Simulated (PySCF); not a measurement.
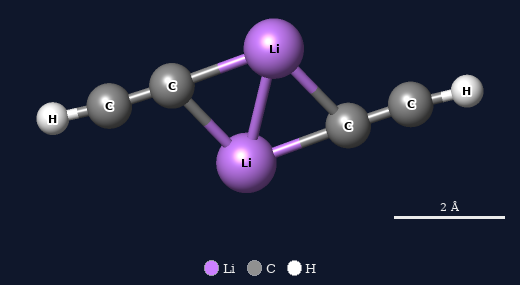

**Figure 1.** The input geometry (ball-and-stick view, seen at a tilt). Sticks mark near contacts.

Energy and gradient calculation, with input and output: C4H2Li2

C4H2Li2 ((LiCCH)2 ring), computed with B3LYP/6-31G*, RKS (PySCF 2.14.0).

The geometry comes from this level: GFN2-xTB.

**What the program printed**
```
PySCF version 2.14.0

[INPUT] num. atoms = 8
[INPUT] num. electrons = 32
[INPUT] charge = 0
[INPUT] spin (= nelec alpha-beta = 2S) = 0
[INPUT] symmetry False subgroup None
[INPUT] Mole.unit = bohr
[INPUT] Cartesian GTO integrals (6d 10f)
[INPUT] Symbol           X                Y                Z      unit          X                Y                Z       unit  Magmom
[INPUT]  1 Li     0.559100065489   0.366900256596  -1.018759795387 AA    1.056546000000   0.693341000000  -1.925177000000 Bohr   0.0
[INPUT]  2 C      1.266240101618   0.455479759110   1.005590162139 AA    2.392847000000   0.860732000000   1.900290000000 Bohr   0.0
[INPUT]  3 C      2.382529902864   0.925909832782   1.043930109425 AA    4.502329000000   1.749716000000   1.972742000000 Bohr   0.0
[INPUT]  4 Li    -0.568960224460  -0.343169833750   1.019480005571 AA   -1.075179000000  -0.648497000000   1.926538000000 Bohr   0.0
[INPUT]  5 C     -1.272819891059  -0.440190241954  -1.007109959089 AA   -2.405281000000  -0.831839000000  -1.903162000000 Bohr   0.0
[INPUT]  6 C     -2.378110214799  -0.936180104092  -1.043430036960 AA   -4.493977000000  -1.769124000000  -1.971797000000 Bohr   0.0
[INPUT]  7 H      3.354530012363   1.326519736069   1.188390196234 AA    6.339143000000   2.506759000000   2.245732000000 Bohr   0.0
[INPUT]  8 H     -3.342509752017  -1.355259879571  -1.188090152755 AA   -6.316428000000  -2.561070000000  -2.245165000000 Bohr   0.0

nuclear repulsion = 94.8537749304573
number of shells = 40
number of NR pGTOs = 176
number of NR cGTOs = 94
basis = 6-31g*
ecp = {}

******** <class 'pyscf.dft.rks.RKS'> ********
method = RKS
initial guess = minao
damping factor = 0
level_shift factor = 0
DIIS = <class 'pyscf.scf.diis.CDIIS'>
diis_start_cycle = 1
diis_space = 8
diis_damp = 0
SCF conv_tol = 1e-10
SCF conv_tol_grad = None
SCF max_cycles = 50
direct_scf = True
direct_scf_tol = 1e-13
XC library pyscf.dft.libxc version 7.0.0
    S. Lehtola, C. Steigemann, M. J.T. Oliveira, and M. A.L. Marques.,  SoftwareX 7, 1–5 (2018)
XC functionals = b3lyp
    P. J. Stephens, F. J. Devlin, C. F. Chabalowski, and M. J. Frisch.,  J. Phys. Chem. 98, 11623 (1994)
radial grids:
    Treutler-Ahlrichs [JCP 102, 346 (1995); DOI:10.1063/1.469408] (M4) radial grids

becke partition: Becke, JCP 88, 2547 (1988); DOI:10.1063/1.454033
pruning grids: <function nwchem_prune>
grids dens level: 5
symmetrized grids: False
atomic radii adjust function: <function treutler_atomic_radii_adjust>
small_rho_cutoff = 0
Set gradient conv threshold to 1e-05
Initial guess from minao.
tot grids = 302144
init E= -168.871000782066
  HOMO = -0.359517564379939  LUMO = -0.0927984502083389  gap/eV = 7.25780
cycle= 1 E= -168.448284152968  delta_E= 0.423  |g|= 0.721  |ddm|= 2.83
  HOMO = -0.124161580038209  LUMO = 0.00829685222328447  gap/eV = 3.60438
cycle= 2 E= -168.162943201802  delta_E= 0.285  |g|=  1.2  |ddm|= 2.29
  HOMO = -0.225411639993475  LUMO = -0.0223120117775544  gap/eV = 5.52662
cycle= 3 E= -168.579487068145  delta_E= -0.417  |g|= 0.293  |ddm|=  1.5
  HOMO = -0.249587791138661  LUMO = -0.0213599319501965  gap/eV = 6.21040
cycle= 4 E= -168.603372651289  delta_E= -0.0239  |g|= 0.0283  |ddm|= 0.309
  HOMO = -0.245943076585533  LUMO = -0.0209443441547563  gap/eV = 6.12253
cycle= 5 E= -168.603600144124  delta_E= -0.000227  |g|= 0.00254  |ddm|= 0.0423
  HOMO = -0.245821366994815  LUMO = -0.0209080604166507  gap/eV = 6.12020
cycle= 6 E= -168.603601841696  delta_E= -1.7e-06  |g|= 0.000621  |ddm|= 0.00333
  HOMO = -0.245830928906958  LUMO = -0.0209346875226597  gap/eV = 6.11974
cycle= 7 E= -168.603601956905  delta_E= -1.15e-07  |g|= 8.17e-05  |ddm|= 0.000839
  HOMO = -0.245835858862266  LUMO = -0.0209331663564276  gap/eV = 6.11991
cycle= 8 E= -168.603601958666  delta_E= -1.76e-09  |g|= 2.67e-05  |ddm|= 9.55e-05
  HOMO = -0.245835884017307  LUMO = -0.0209333337603441  gap/eV = 6.11991
cycle= 9 E= -168.603601958752  delta_E= -8.65e-11  |g|= 2.04e-05  |ddm|= 3.44e-05
  HOMO = -0.245835897046423  LUMO = -0.0209334725214028  gap/eV = 6.11991
cycle= 10 E= -168.603601958861  delta_E= -1.09e-10  |g|= 3.4e-06  |ddm|= 1.75e-05
  HOMO = -0.245835935024747  LUMO = -0.0209335248610429  gap/eV = 6.11991
cycle= 11 E= -168.603601958864  delta_E= -2.9e-12  |g|= 4.63e-07  |ddm|= 4.42e-06
  HOMO = -0.245835951775986  LUMO = -0.0209335444375558  gap/eV = 6.11991
```

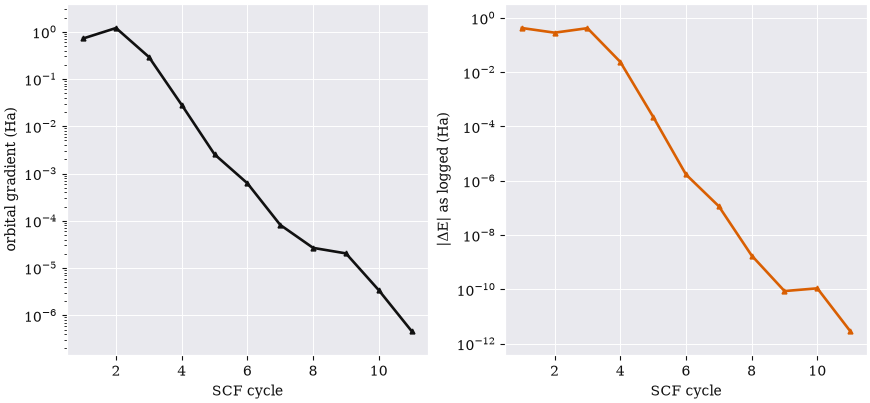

**Figure 2.** Convergence of the self-consistent field: orbital gradient and size of the energy change against the SCF cycle. The residual falls almost steadily, with no more than small rises.

```
Extra cycle  E= -168.603601958865  delta_E= -7.96e-13  |g|= 5.54e-07  |ddm|= 1.3e-06
converged SCF energy = -168.603601958865
E(B3LYP) = -168.603601959

******** <class 'pyscf.grad.rks.Gradients'> for <class 'pyscf.dft.rks.RKS'> ********
unit = Eh/Bohr
grid_response = False
--------------- RKS gradients ---------------
         x                y                z
0 Li    -0.0057258931    -0.0020454311    -0.0040523052
1 C     0.0359908617     0.0148926929     0.0043136789
2 C    -0.0300077824    -0.0127311545    -0.0015355322
3 Li     0.0057826731     0.0021308755     0.0041300959
4 C    -0.0357277688    -0.0156508169    -0.0043454906
5 C     0.0299276819     0.0132732555     0.0015561574
6 H    -0.0064843583    -0.0028239174     0.0010435280
7 H     0.0062448529     0.0029548893    -0.0011099341
----------------------------------------------
**** SCF Summaries ****
Total Energy =                        -168.603601958864886
Nuclear Repulsion Energy =              94.853774930457305
One-electron Energy =                 -414.547998872178084
Two-electron Energy =                  151.090621982855936
Two-electron Coulomb Energy =          177.252538599611768
DFT Exchange-Correlation Energy =      -26.161916616755835
HOMO-LUMO gap [eV] =                     6.119906222913294
**** MO energy ****
MO #1   energy= -10.1537106971379  occ= 2
MO #2   energy= -10.1536582938095  occ= 2
MO #3   energy= -10.1272254850027  occ= 2
MO #4   energy= -10.1272015370755  occ= 2
MO #5   energy= -1.97457703485362  occ= 2
MO #6   energy= -1.97348985921389  occ= 2
MO #7   energy= -0.705939325400023 occ= 2
MO #8   energy= -0.70550290962578  occ= 2
MO #9   energy= -0.511674747639431 occ= 2
MO #10  energy= -0.510608243502581 occ= 2
MO #11  energy= -0.316047285023799 occ= 2
MO #12  energy= -0.280387996728967 occ= 2
MO #13  energy= -0.262068781220876 occ= 2
MO #14  energy= -0.25921260164244  occ= 2
MO #15  energy= -0.253149185034974 occ= 2
MO #16  energy= -0.245835951775986 occ= 2
MO #17  energy= -0.0209335444375558 occ= 0
MO #18  energy= -0.00660299405046327 occ= 0
MO #19  energy= 0.00224643657379264 occ= 0
MO #20  energy= 0.0411230425857402 occ= 0
MO #21  energy= 0.044335323183363  occ= 0
MO #22  energy= 0.0487535915111366 occ= 0
MO #23  energy= 0.0720378027905701 occ= 0
MO #24  energy= 0.0733860659515931 occ= 0
MO #25  energy= 0.0785553127469862 occ= 0
MO #26  energy= 0.087012533155602  occ= 0
MO #27  energy= 0.100547032549819  occ= 0
MO #28  energy= 0.119750631208755  occ= 0
MO #29  energy= 0.143820815574509  occ= 0
MO #30  energy= 0.146023725518371  occ= 0
MO #31  energy= 0.152840784015005  occ= 0
MO #32  energy= 0.179957974181245  occ= 0
MO #33  energy= 0.190404609628359  occ= 0
MO #34  energy= 0.201107966801445  occ= 0
MO #35  energy= 0.246313001510564  occ= 0
MO #36  energy= 0.25474792042317   occ= 0
MO #37  energy= 0.307422737891986  occ= 0
MO #38  energy= 0.399652082091785  occ= 0
MO #39  energy= 0.458808238029197  occ= 0
MO #40  energy= 0.465528897701161  occ= 0
MO #41  energy= 0.493055786331476  occ= 0
MO #42  energy= 0.514393569472916  occ= 0
MO #43  energy= 0.53975314843281   occ= 0
MO #44  energy= 0.559854645592328  occ= 0
MO #45  energy= 0.589878655376204  occ= 0
MO #46  energy= 0.620132555696407  occ= 0
MO #47  energy= 0.621492455361439  occ= 0
MO #48  energy= 0.650566608480777  occ= 0
MO #49  energy= 0.675630011222959  occ= 0
MO #50  energy= 0.676084399550728  occ= 0
MO #51  energy= 0.700828961829556  occ= 0
MO #52  energy= 0.746729114167346  occ= 0
MO #53  energy= 0.75013940795203   occ= 0
MO #54  energy= 0.802756191610036  occ= 0
MO #55  energy= 0.822018626726885  occ= 0
MO #56  energy= 0.825939383505598  occ= 0
MO #57  energy= 0.828379094207468  occ= 0
MO #58  energy= 0.832905107079635  occ= 0
MO #59  energy= 0.859107037594476  occ= 0
MO #60  energy= 0.91972128149022   occ= 0
MO #61  energy= 0.981033956396344  occ= 0
MO #62  energy= 1.07081965827953   occ= 0
MO #63  energy= 1.17240866915364   occ= 0
MO #64  energy= 1.17690425969452   occ= 0
MO #65  energy= 1.19755087385389   occ= 0
MO #66  energy= 1.20802746110187   occ= 0
MO #67  energy= 1.23744124621864   occ= 0
MO #68  energy= 1.4238087804839    occ= 0
MO #69  energy= 1.45818934820594   occ= 0
MO #70  energy= 1.59479710991855   occ= 0
MO #71  energy= 1.59756254071956   occ= 0
MO #72  energy= 1.6110927547723    occ= 0
MO #73  energy= 1.63185586459568   occ= 0
MO #74  energy= 1.63413435104971   occ= 0
MO #75  energy= 1.67394787911446   occ= 0
MO #76  energy= 1.68254599559111   occ= 0
MO #77  energy= 1.73905907821183   occ= 0
MO #78  energy= 1.88510203675843   occ= 0
MO #79  energy= 1.9908570915757    occ= 0
MO #80  energy= 2.01366283458414   occ= 0
MO #81  energy= 2.05480536666014   occ= 0
MO #82  energy= 2.08608559257916   occ= 0
MO #83  energy= 2.44712564058085   occ= 0
MO #84  energy= 2.46462095979025   occ= 0
MO #85  energy= 2.55236124192523   occ= 0
MO #86  energy= 2.55243654481625   occ= 0
MO #87  energy= 2.57669162764513   occ= 0
MO #88  energy= 2.59613031785232   occ= 0
MO #89  energy= 3.1367497300336    occ= 0
MO #90  energy= 3.15642916702749   occ= 0
MO #91  energy= 4.23009293105763   occ= 0
MO #92  energy= 4.24424289248516   occ= 0
MO #93  energy= 4.31014812507186   occ= 0
MO #94  energy= 4.37015282215546   occ= 0
 ** Mulliken pop on meta-lowdin orthogonal AOs  **
 ** Mulliken pop  **
pop of  0 Li 1s           1.99924
pop of  0 Li 2s           0.25858
pop of  0 Li 3s           0.00163
pop of  0 Li 2px          0.02118
pop of  0 Li 2py          0.01624
pop of  0 Li 2pz          0.00988
pop of  0 Li 3px          0.00492
pop of  0 Li 3py          0.00099
pop of  0 Li 3pz          0.00404
pop of  0 Li 3dxx         0.00102
pop of  0 Li 3dxy         0.00064
pop of  0 Li 3dxz         0.00042
pop of  0 Li 3dyy         0.00031
pop of  0 Li 3dyz         0.00040
pop of  0 Li 3dzz         0.00079
pop of  1  C 1s           1.99987
pop of  1  C 2s           1.34193
pop of  1  C 3s           0.01487
pop of  1  C 2px          1.29385
pop of  1  C 2py          0.99432
pop of  1  C 2pz          0.93436
pop of  1  C 3px          0.00788
pop of  1  C 3py          0.00175
pop of  1  C 3pz          0.00099
pop of  1  C 3dxx         0.00065
pop of  1  C 3dxy         0.00178
pop of  1  C 3dxz         0.00084
pop of  1  C 3dyy         0.00115
pop of  1  C 3dyz         0.00022
pop of  1  C 3dzz         0.00180
pop of  2  C 1s           1.99987
pop of  2  C 2s           1.00815
pop of  2  C 3s           0.00619
pop of  2  C 2px          1.13727
pop of  2  C 2py          1.06463
pop of  2  C 2pz          0.99698
pop of  2  C 3px          0.01108
pop of  2  C 3py          0.00220
pop of  2  C 3pz          0.00068
pop of  2  C 3dxx         0.00070
pop of  2  C 3dxy         0.00159
pop of  2  C 3dxz         0.00050
pop of  2  C 3dyy         0.00074
pop of  2  C 3dyz         0.00008
pop of  2  C 3dzz         0.00115
pop of  3 Li 1s           1.99924
pop of  3 Li 2s           0.25845
pop of  3 Li 3s           0.00163
pop of  3 Li 2px          0.02121
pop of  3 Li 2py          0.01624
pop of  3 Li 2pz          0.00987
pop of  3 Li 3px          0.00492
pop of  3 Li 3py          0.00100
pop of  3 Li 3pz          0.00404
pop of  3 Li 3dxx         0.00102
pop of  3 Li 3dxy         0.00064
pop of  3 Li 3dxz         0.00042
pop of  3 Li 3dyy         0.00031
pop of  3 Li 3dyz         0.00040
pop of  3 Li 3dzz         0.00079
pop of  4  C 1s           1.99987
pop of  4  C 2s           1.34207
pop of  4  C 3s           0.01486
pop of  4  C 2px          1.28760
pop of  4  C 2py          1.00042
pop of  4  C 2pz          0.93373
pop of  4  C 3px          0.00774
pop of  4  C 3py          0.00188
pop of  4  C 3pz          0.00098
pop of  4  C 3dxx         0.00064
pop of  4  C 3dxy         0.00184
pop of  4  C 3dxz         0.00082
pop of  4  C 3dyy         0.00111
pop of  4  C 3dyz         0.00024
pop of  4  C 3dzz         0.00181
pop of  5  C 1s           1.99987
pop of  5  C 2s           1.00824
pop of  5  C 3s           0.00618
pop of  5  C 2px          1.13549
pop of  5  C 2py          1.06656
pop of  5  C 2pz          0.99728
pop of  5  C 3px          0.01085
pop of  5  C 3py          0.00242
pop of  5  C 3pz          0.00069
pop of  5  C 3dxx         0.00066
pop of  5  C 3dxy         0.00168
pop of  5  C 3dxz         0.00049
pop of  5  C 3dyy         0.00070
pop of  5  C 3dyz         0.00009
pop of  5  C 3dzz         0.00115
pop of  6  H 1s           0.84131
pop of  6  H 2s           0.01044
pop of  7  H 1s           0.84135
pop of  7  H 2s           0.01043
 ** Mulliken atomic charges  **
charge of    0Li =      0.67972
charge of    1C =     -0.59625
charge of    2C =     -0.23180
charge of    3Li =      0.67983
charge of    4C =     -0.59562
charge of    5C =     -0.23234
charge of    6H =      0.14825
charge of    7H =      0.14822
Dipole moment(X, Y, Z, Debye):  0.00199,  0.00374,  0.00601
```

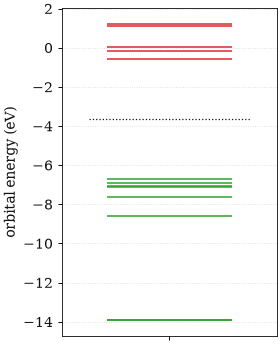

**Figure 3.** Orbital energies near the frontier; the dotted line parts filled from empty levels, and levels within 0.02 eV of each other stand side by side. Highest filled −6.69 eV, lowest empty −0.57 eV, 6.12 eV apart.

The run was set up as follows.

**Input (run.py)**
```python
# (LiCCH)2 ring
import pyscf.grad
from pyscf import gto, dft

molecule = gto.Mole()
molecule.atom = '''
Li     1.056546     0.693341    -1.925177
C      2.392847     0.860732     1.900290
C      4.502329     1.749716     1.972742
Li    -1.075179    -0.648497     1.926538
C     -2.405281    -0.831839    -1.903162
C     -4.493977    -1.769124    -1.971797
H      6.339143     2.506759     2.245732
H     -6.316428    -2.561070    -2.245165
'''
molecule.max_memory = 1860
molecule.basis = '6-31g*'
molecule.charge = 0
molecule.verbose = 4
molecule.unit = 'bohr'
molecule.cart = True
molecule.spin = 0
molecule.build()

mf = dft.RKS(molecule, xc='b3lyp')
mf.grids.level = 5
mf.conv_tol = 1e-10
mf.kernel()
if not mf.converged:
    mf = mf.newton().run(mf.mo_coeff, mf.mo_occ)

etot = mf.e_tot
print('E(%s) = %.9f' % ('B3LYP', etot))
grad = mf.Gradients().kernel()
mf.analyze()
```

Launch command:
```bash
OMP_NUM_THREADS=1 python run.py
```

**Summary**

| quantity | value |
| --- | --- |
| outcome | converged |
| total energy | −168.603602 hartree |
| basis functions | 94 |
| largest force | 2.018 eV/Å |
| HOMO | −6.69 eV |
| LUMO | −0.57 eV |
| dipole moment | 0.01 D |
| hardware | 1 thread of Intel Xeon @ 2.50GHz (Skylake/Cascade Lake), 189 GiB of memory available, shared host |
| wall time | 61 s |
| peak memory | 0.95 GiB |
